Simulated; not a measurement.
**Angle-resolved view of monolayer H-MoS2, strain -1 %**

Aim: the bands that angle-resolved photoemission would see on monolayer H-MoS2, strain -1 %, and the vacuum level.

Calculated with an electronic-structure code; DFT, PBEsol, plane-wave PAW, scalar-relativistic; PAW set soft_1.

The database entry behind the starting cell differs from later determinations by our own check (about 0.3 % long), so it need not match the best structure at ambient conditions.

## 1. The starting structure

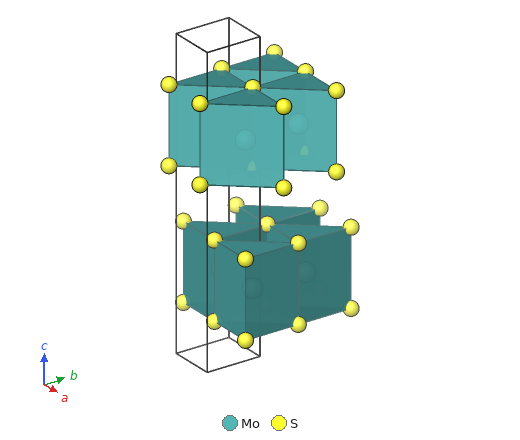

The cell as given, slightly off an axis (molybdenum teal, sulfur yellow). 2×2×1 cells are drawn. Some periodic images of atoms are drawn too.

## 2. The crystal that the slab is cut from

The crystal itself, as given and without relaxation, is the reference for what the surface changes.

input.yaml reads:

```yaml
crystal:
  lattice:
    - [3.169, 0.0, 0.0]
    - [-1.5845, 2.7444345046, 0.0]
    - [0.0, 0.0, 12.324]
  atoms:
    - { symbol: Mo, position: [0.6666666667, 0.3333333333, 0.75] }
    - { symbol: Mo, position: [0.3333333333, 0.6666666667, 0.25] }
    - { symbol: S, position: [0.6666666667, 0.3333333333, 0.377] }
    - { symbol: S, position: [0.3333333333, 0.6666666667, 0.877] }
    - { symbol: S, position: [0.6666666667, 0.3333333333, 0.123] }
    - { symbol: S, position: [0.3333333333, 0.6666666667, 0.623] }
kpoints:
  mp_grid: { grid: [12, 12, 4] }
scf:
  occupations: { method: fermi_dirac, width: 0.02 }
  n_extra_bands: 12
hamiltonian:
  xc: pbesol
  pseudopotentials: { kind: paw, paw: { folder: soft_1 }, xc_functional: pbe }
output:
  forces: true
  stress: true
  dos:
    projected: true
    de: 0.05
    e_range: [-30, 12]
    nscf_kmesh: { grid: [18, 18, 4] }
```

Run with:

```
> dft run input.yaml --threads 4 --pin off --max-ram 11264MiB --backend cpu --events-out ev --progress --plain --runs-dir out
```

Numbers of over 12 decimals in the logs are rounded to 6 here.

The log of the run:

```text
scf.n_extra_bands = 12 over 26 filled bands (N_el = 52.0): the run solves 38 bands
Engine: dft, x86_64-unknown-linux-gnu
Pseudopotentials: kind: paw
Pseudopotential: Mo, paw, valence charge 14, recommended cutoff 420 eV (normal), soft_1/Mo.paw
Pseudopotential: S, paw, valence charge 6, recommended cutoff 420 eV (normal), soft_1/S.paw
Functional definition: PBEsol
  exchange = pbesol_x
  correlation = pbesol_c
Crystal: 6 atoms, lattice volume = 107.183 Å³
Basis set: ecut = 420 eV, 2081 PW (Γ), exchange–correlation on 48×48×180 points (8 copies of the dense FFT grid, shifted against one another)
Bands: 38, of which v1, the nominal top of the filled ones, is band 26 counted from 1 (25 counted from 0)
Symmetry: 24 space group operations
Space group: P63/mmc (ITA 194), of the structure as read, at distance tolerance 4.8e-5 Å
k-points: 57 of 576
Non-local potential: Mo, projectors of the file, l = 0: 3, l = 1: 2, l = 2: 2, l = 3: 1
Non-local potential: S, projectors of the file, l = 0: 2, l = 1: 2, l = 2: 1
PAW form: soft (Blöchl's): semilocal exchange-correlation on the pseudo side does not see the compensation charge
PAW frozen core: Mo, regenerated for the run's functional, and the local potential with it (the file was generated under x = pbe(κ = 0.804, μ = 0.219515), c = pbe(β = 0.066725))
PAW frozen core: S, regenerated for the run's functional, and the local potential with it (the file was generated under x = pbe(κ = 0.804, μ = 0.219515), c = pbe(β = 0.066725))
PAW one-centre angular grid: Mo, 590 points (default); XC on 64 Gauss nodes
PAW one-centre angular grid: S, 110 points (default); XC on 64 Gauss nodes
Initial density: superposition of atomic densities (chi_scale 0.1, normalization cell, long waves kept (reshape's long-wave potential 0.07 eV rms))
Initial wavefunctions: pseudopotential atomic-orbital guess
Functional: x = pbesol(κ = 0.804, μ = 0.123457), c = pbesol(β = 0.046)
SCF iter   1: F=—  HF=-13342.005492 eV  |F-HF|=—  |Δ(HF+E_count)|=         —  Δρ=6.06e-2  dr2=4.92e0  ethr=3.10e-3  ⟨swp⟩=8.1  Hψ=11331  notcnv=0  defer=14
preconditioner: auto → Resta (q_TF=auto, 2.418 Å⁻¹)  ε∞=5.6  [insulator: Δε(μ)=0.726 eV  Ē_g=10.075 eV  σ=0.020 eV  W_gap=1.00  n_scr=26 (ndim 8)  ℏωp=21.5 eV  f_vac=0.001  D(μ)=0.00/eV (n_scr^D=0)  ε∞_Penn≈5.6]
SCF iter   2: F=—  HF=-13340.758368 eV  |F-HF|=—  |Δ(HF+E_count)|=    1.25e0  Δρ=3.21e-2  dr2=1.27e0  ethr=3.10e-3  ⟨swp⟩=2.6  Hψ=3861  notcnv=0  defer=226
SCF iter   3: F=—  HF=-13340.379355 eV  |F-HF|=—  |Δ(HF+E_count)|=   3.79e-1  Δρ=5.14e-3  dr2=2.30e-2  ethr=2.44e-3  ⟨swp⟩=2.5  Hψ=3355  notcnv=0  defer=226
SCF iter   4: F=—  HF=-13340.378438 eV  |F-HF|=—  |Δ(HF+E_count)|=   9.17e-4  Δρ=1.23e-3  dr2=2.47e-3  ethr=4.43e-5  ⟨swp⟩=2.4  Hψ=3990  notcnv=0  defer=228
SCF iter   5: F=—  HF=-13340.378520 eV  |F-HF|=—  |Δ(HF+E_count)|=   8.18e-5  Δρ=4.81e-4  dr2=2.99e-4  ethr=4.76e-6  ⟨swp⟩=2.3  Hψ=3734  notcnv=0  defer=228
SCF iter   6: F=—  HF=-13340.378533 eV  |F-HF|=—  |Δ(HF+E_count)|=   1.32e-5  Δρ=9.86e-5  dr2=1.28e-5  ethr=5.75e-7  ⟨swp⟩=2.0  Hψ=2760  notcnv=0  defer=228
SCF iter   7: F=—  HF=-13340.378543 eV  |F-HF|=—  |Δ(HF+E_count)|=   1.01e-5  Δρ=1.56e-5  dr2=2.53e-7  ethr=2.45e-8  ⟨swp⟩=2.7  Hψ=3994  notcnv=0  defer=228
SCF iter   8: F=-13340.378544 eV  HF=-13340.378544 eV  |F-HF|=7.97e-9  |Δ(HF+E_count)|=   7.19e-7  Δρ=2.23e-6  dr2=4.61e-9  ethr=1.92e-10  ⟨swp⟩=14.4  Hψ=11576  notcnv=0
SCF 1 converged in 8 iterations: F = -13340.378544 eV  dr2 = 4.61e-9
  greatest PAW one-centre occupation: 0.999 electrons in one spin orbital (limit 2), on the Mo atom at site 1 (counted from 0), in its partial waves of l = 0
NSCF: frozen V_eff on 111 k-points
SCF converged after 8 iterations
Free energy (F): -13340.378544 eV
Harris-Foulkes:  -13340.378544 eV  (|F-HF|=7.97e-9)
Internal energy: -13340.378544 eV  (E = F + TS)
E sigma→0 (E₀):  -13340.378544 eV
Fermi energy:    11.213710 eV
--- Per-component energies (eV) ---
  E_band       = -316.321333
  E_kinetic    = 1266.324322
  E_local      = -3916.662417  (includes V_loc(G=0)·N_el)
  E_nonlocal   = 438.076965
  E_hartree    = 1512.363940
  E_xc         = -702.910118
  E_vxc        = -769.411617  (∫ρ·V_xc dr)
  E_paw        = -8677.021272  (= ΣΔE_a)
  E_vpaw       = -359.376177  (= ΣTr[D̂ρ^β])
  E_aug_tail   = 0.000084  (compensation charges beyond the density's cutoff)
  E_ewald      = -3261.216446
  E_core_change = 0.666397  (= ΣΔE_core)
  E_smearing   = -0.000000  (= −TS)
  E_closure    = -0.000000  (closes the sum)
  Σ components = -13340.378544   (vs F -13340.378544, Δ=0.00e0)
--- Forces (eV/Å), atoms counted from 1 ---
  atom   1  Mo     0.00000000     0.00000000     0.00000000
  atom   2  Mo    -0.00000000    -0.00000000     0.00000000
  atom   3  S      0.00000000    -0.00000000    -0.31168432
  atom   4  S     -0.00000000     0.00000000    -0.31168432
  atom   5  S     -0.00000000    -0.00000000     0.31168432
  atom   6  S     -0.00000000     0.00000000     0.31168432
  max |Σ_I F_I| component: 5.55e-17 eV/Å
--- Stress (GPa, compression-positive) ---
       -3.260897       0.000000       0.000000
        0.000000      -3.260897      -0.000000
       -0.000000      -0.000000      -2.341883
  P = ⅓ Tr σ = -2.9546 GPa (-29.546 kbar)
--- Band table (eV; the first three rows and the last of 57) ---
  k-point 0: bands = [... 22 lower, 8.6744, 9.6238, 9.6375, 10.8099, 12.9021, 12.9021, 12.9297, 12.9297, ... 8 higher]
  k-point 1: bands = [... 22 lower, 8.6676, 8.9518, 10.1721, 10.7457, 12.9028, 12.9028, 12.9199, 12.9199, ... 8 higher]
  k-point 2: bands = [... 22 lower, 8.6511, 8.6511, 10.5412, 10.5412, 12.9076, 12.9076, 12.9076, 12.9076, ... 8 higher]
  k-point 56: bands = [... 22 lower, 7.9447, 7.9447, 10.0946, 10.0946, 11.8441, 11.8441, 13.0624, 13.0624, ... 8 higher]
```

It took 22 s on 4 threads of Intel Xeon at 2.50GHz (Skylake/Cascade Lake), shared host; peak memory 0.53 GiB.

The column dr2 measures how far the density is from self-consistency, as an energy; F and HF (Harris–Foulkes) agree once it is small.

Numbers from this step:

* free energy: -13340.3785 eV
* Fermi energy: 11.21 eV
* symmetry operations: 24
* pressure: -2.955 GPa
* gap on the k-mesh: 0.8421 eV
* zero of energy: valence-band maximum
* share of occupied states in no projected shell: 0.0109 of the occupied states in the window

This run's widths, added to any smearing of the DOS itself: Gaussian 0.3 eV, Lorentzian 0.2 eV. Table of intensity by binding energy, zero at the valence-band maximum; values in % of the maximum within 13 eV:

| binding energy (eV) | 21.2 eV | 60 eV | 1486.7 eV | 5950 eV |
| --- | --- | --- | --- | --- |
| 0 | 4.51 | 3.30 | 1.83 | 0.595 |
| 2 | 63.9 | 53.2 | 23.6 | 7.31 |
| 4 | 82.7 | 65.5 | 33.2 | 11.6 |
| 6 | 78.3 | 61.3 | 30.2 | 10.1 |
| 8 | 1.20 | 1.10 | 0.615 | 0.310 |
| 10 | 0.409 | 0.709 | 0.550 | 0.452 |
| 12 | - | 4.87 | 4.79 | 4.73 |
| 14 | - | 15.7 | 16.7 | 18.7 |
| 16 | - | 0.562 | 0.546 | 0.560 |

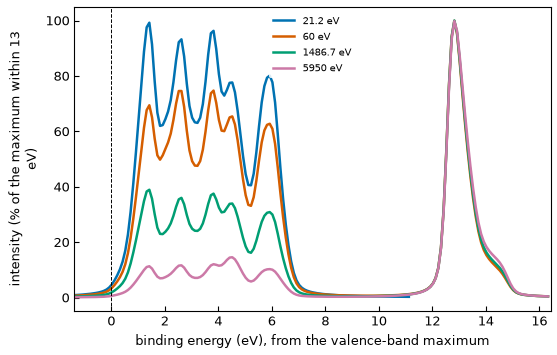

Intensity, plotted against binding energy.

Recipe: projected DOS times atomic cross section and asymmetry factor (linear light, 30° from the polarisation), occupied states only, Fermi edge at 77 K, a Lorentzian width of 0.2 eV growing by 0 eV per eV of binding energy, and a resolution of 0.3 eV. Curves are cut 10 eV under the photon energy, above any shell that the free atom's threshold puts out of reach, or at the lower edge of the window: 11.2 eV at 21.2 eV, 16.4 eV at 60 eV, 16.4 eV at 1486.7 eV and 16.4 eV at 5950 eV. Matrix elements of the solid and inelastic losses aren't modelled, nor non-dipole terms, which matter above 3 keV.

How the area divides among the shells (%):

| shell | 21.2 eV | 60 eV | 1486.7 eV | 5950 eV |
| --- | --- | --- | --- | --- |
| Mo 5s | 0.0 | 0.4 | 1.4 | 4.9 |
| Mo 4d | 59.7 | 38.2 | 39.7 | 16.3 |
| S 3s | 0.0 | 23.2 | 39.8 | 71.0 |
| S 3p | 40.2 | 38.1 | 18.8 | 7.5 |

Cross sections used, in Mb an electron:

| shell | 21.2 eV | 60 eV | 1486.7 eV | 5950 eV |
| --- | --- | --- | --- | --- |
| Mo 5s | 0.022 | 0.023 | 2.2e-4 | 1.5e-5 |
| Mo 4d | 5.0 | 0.24 | 8.4e-4 | 8.0e-6 |
| S 3s | - | 0.19 | 9.8e-4 | 3.4e-5 |
| S 3p | 1.1 | 0.18 | 2.5e-4 | 2.5e-6 |

## 3. Relaxing the atoms

System of this step: MoS2. The cell holds 3 atoms: 2 S and 1 Mo. Cell: a = 3.137 Å, b = 3.137 Å, c = 18.130 Å, α = 90.0°, β = 90.0°, γ = 120.0°. It derives from MoS2. How the cell was made: sheets cut from a layered crystal; 1 sheet; biaxial strain (%): -1. Regions: L1, 1 atom (1 S); L2, 1 atom (1 Mo); L3, 1 atom (1 S). Vacuum lies along c.

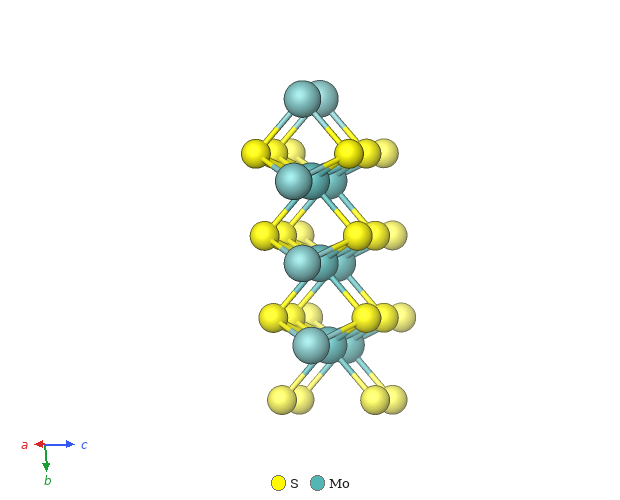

The cell of this step (sulfur yellow, molybdenum teal). 2×3×1 cells are drawn. Some periodic images of atoms are drawn too.

The cut or typed positions aren't at rest, and spectra shift with geometry, so the relaxation comes first. A dispersion term is on.

input.yaml reads:

```yaml
crystal:
  lattice:
    - [3.13731, 0.0, 0.0]
    - [-1.568655, 2.71699016, 0.0]
    - [0.0, 0.0, 18.130296]
  atoms:
    - { symbol: S, position: [0.666666667, 0.333333333, 0.586327769] }
    - { symbol: Mo, position: [0.333333333, 0.666666667, 0.5] }
    - { symbol: S, position: [0.666666667, 0.333333333, 0.413672231] }
kpoints:
  mp_grid: { grid: [12, 12, 1] }
scf:
  occupations: { method: fermi_dirac, width: 0.02 }
  n_extra_bands: 8
hamiltonian:
  xc: pbesol
  pseudopotentials: { kind: paw, paw: { folder: soft_1 }, xc_functional: pbe }
  dispersion: d3bj
output:
  forces: true
  write_potential: true
  volumetric_format: []
relax:
  f_tol: 0.03
  max_steps: 45
```

The log of the run:

```text
[...]
Crystal: 3 atoms, lattice volume = 154.543 Å³
Basis set: ecut = 420 eV, 3001 PW (Γ), exchange–correlation on 48×48×250 points (8 copies of the dense FFT grid, shifted against one another)
Bands: 21, of which v1, the nominal top of the filled ones, is band 13 counted from 1 (12 counted from 0)
Symmetry: 12 space group operations
[...]
k-points: 19 of 144 (time reversal used)
[...]
SCF iter   1: F=—  HF=-6672.344033 eV  |F-HF|=—  |Δ(HF+E_count)|=         —  Δρ=5.08e-2  dr2=5.81e0  ethr=3.10e-3  ⟨swp⟩=11.4  Hψ=3212  notcnv=0
[...]
SCF iter   7: F=-6670.915101 eV  HF=-6670.915103 eV  |F-HF|=2.16e-6  |Δ(HF+E_count)|=   5.80e-6  Δρ=4.23e-5  dr2=3.17e-6  ethr=8.65e-8  ⟨swp⟩=14.3  Hψ=3642  notcnv=0
SCF 1 converged in 7 iterations: F = -6670.915101 eV  dr2 = 3.17e-6
[...]
relax step   1: F+E_penalty+E_count = -6670.91510055 eV  Δ(F+E_penalty+E_count) = +0.000e0 eV  max|allowed force component| = 1.608e-1 eV/Å  Δτ_max = 0.0000 Å  (7 SCF iters, dr2 threshold 2.25e-5 eV, accepted)
[...]
iter 1 solved again at ethr=3.21e-6 eV; its pass at ethr=3.10e-3 eV (dr2=8.36e-4 eV) is discarded
[...]
SCF iter   5: F=-6670.916214 eV  HF=-6670.916214 eV  |F-HF|=8.66e-8  |Δ(HF+E_count)|=   7.08e-7  Δρ=1.01e-5  dr2=1.46e-7  ethr=6.22e-9  ⟨swp⟩=12.6  Hψ=2917  notcnv=0
SCF 2 converged in 5 iterations: F = -6670.916214 eV  dr2 = 1.46e-7
relax step   2: F+E_penalty+E_count = -6670.91621390 eV  Δ(F+E_penalty+E_count) = -1.113e-3 eV  max|allowed force component| = 6.560e-2 eV/Å  Δτ_max = 0.0116 Å  (5 SCF iters, dr2 threshold 1.62e-6 eV, accepted)
SCF iter   1: F=—  HF=-6670.916548 eV  |F-HF|=—  |Δ(HF+E_count)|=         —  Δρ=1.65e-4  dr2=5.95e-5  ethr=2.60e-6  ⟨swp⟩=3.3  Hψ=1047  notcnv=0  defer=75
[...]
SCF iter   5: F=-6670.916432 eV  HF=-6670.916432 eV  |F-HF|=6.96e-9  |Δ(HF+E_count)|=   6.96e-8  Δρ=3.84e-6  dr2=1.53e-8  ethr=3.85e-10  ⟨swp⟩=9.7  Hψ=2808  notcnv=0
SCF 3 converged in 5 iterations: F = -6670.916432 eV  dr2 = 1.53e-8
relax step   3: F+E_penalty+E_count = -6670.91643150 eV  Δ(F+E_penalty+E_count) = -2.176e-4 eV  max|allowed force component| = 2.001e-4 eV/Å  Δτ_max = 0.0033 Å  (5 SCF iters, accepted)
NSCF: frozen V_eff on 19 k-points
the band table was solved once a step of the walk had ended and its energy, with any forces and stress, was formed, with the checks that follow a solve (3613 applications of the Hamiltonian). They found nothing against the state; the energy, forces and stress were not computed again (output.eigenvalues in the input reference)
SCF converged after 5 iterations
Free energy (F): -6670.916432 eV
[...]
Internal energy: -6670.916432 eV  (E = F + TS)
E sigma→0 (E₀):  -6670.916432 eV
Fermi energy:    0.515728 eV
[...]
--- Forces (eV/Å), atoms counted from 1 ---
  atom   1  S     -0.00000000     0.00000000     0.00020006
  atom   2  Mo     0.00000000     0.00000000     0.00000000
  atom   3  S     -0.00000000     0.00000000    -0.00020006
  max |Σ_I F_I| component: 1.62e-17 eV/Å
--- Band table (eV; the first three rows and the last of 19) ---
  k-point 0: bands = [... 9 lower, -2.2424, -1.8522, -1.8522, -0.4653, 2.5163, 2.5163, 2.7968, 2.7968, ... 4 higher]
  k-point 1: bands = [... 9 lower, -2.7217, -2.0258, -1.5382, -0.5079, 2.3685, 2.4827, 2.6705, 2.7070, ... 4 higher]
  k-point 2: bands = [... 9 lower, -2.5791, -2.4328, -1.4523, -0.7253, 1.9814, 2.3020, 2.3799, 3.1403, ... 4 higher]
  k-point 18: bands = [... 9 lower, -3.9587, -3.3418, -2.5690, -0.3917, 1.4228, 2.6706, 3.3402, 4.7626, ... 4 higher]
--- Relaxed structure (3 steps of the walk, 3 accepted, 0 SCFs on fresh bases) ---
  F+E_penalty+E_count = -6670.91643150 eV   max|allowed force component| = 2.001e-4 eV/Å
  atoms:
    - { symbol: S, position: [0.666667, 0.333333, 0.585872] }
    - { symbol: Mo, position: [0.333333, 0.666667, 0.500000] }
    - { symbol: S, position: [0.666667, 0.333333, 0.414128] }
```

Wall time 14 s (4 threads); peak memory 0.45 GiB.

Step by step:

| step | energy less that of the first step (eV) | largest force component (eV/Å) |
| --- | --- | --- |
| 1 | 0.0000 | 0.1608 |
| 2 | -0.0011 | 0.0656 |
| 3 | -0.0013 | 0.0002 |

Forces are held to the 12 operations that the run works with; a distortion that breaks them can't arise in this run.

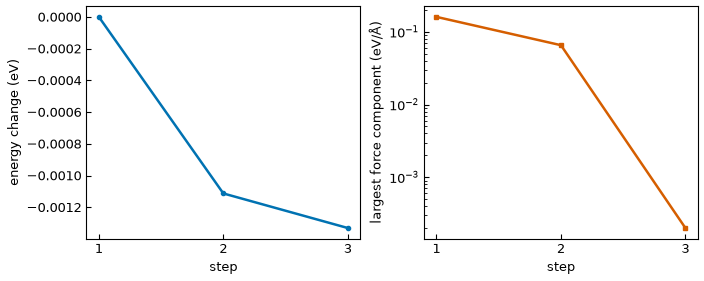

Energy and largest force along the relaxation.

The relaxed structure:

```cif
data_structure
_symmetry_space_group_name_H-M 'P 1'
_symmetry_Int_Tables_number 1
_cell_length_a 3.1373
_cell_length_b 3.1373
_cell_length_c 18.1303
_cell_angle_alpha 90.000
_cell_angle_beta 90.000
_cell_angle_gamma 120.000
_cell_volume 154.54
loop_
_atom_site_label
_atom_site_type_symbol
_atom_site_fract_x
_atom_site_fract_y
_atom_site_fract_z
_atom_site_occupancy
S1 S 0.66667 0.33333 0.58587 1
Mo2 Mo 0.33333 0.66667 0.50000 1
S3 S 0.66667 0.33333 0.41413 1
```

Numbers from this step:

```
free energy                                                         : -6670.9164 eV
Fermi energy                                                        : 0.5157 eV
symmetry operations                                                 : 12
gap on the k-mesh                                                   : 1.814 eV
ionisation potential, upper face                                    : 5.969 eV
upper vacuum level less the lowest empty level (Kohn–Sham affinity) : 4.154 eV
ionisation potential, lower face                                    : 5.969 eV
```

The relaxation ends 0.4 meV an atom lower, with a largest force component of 2.0e-4 eV/Å.

(Continued in part 2 of 2.)

[Logs are printed without paths, hosts, clocks, repeated set-up lines and the standing remarks that a program may print on its own settings, such as how far it seeks lower states.]

[Hosts, paths, dates, database ids (printed as entryN), source tags and the programs' standing remarks are cut or masked in the printed files.]

[Maps of the electrostatic potential energy from the program leave out the sawtooth potential of an applied field or a dipole correction, so their vacuum need not be flat; work functions include it.]
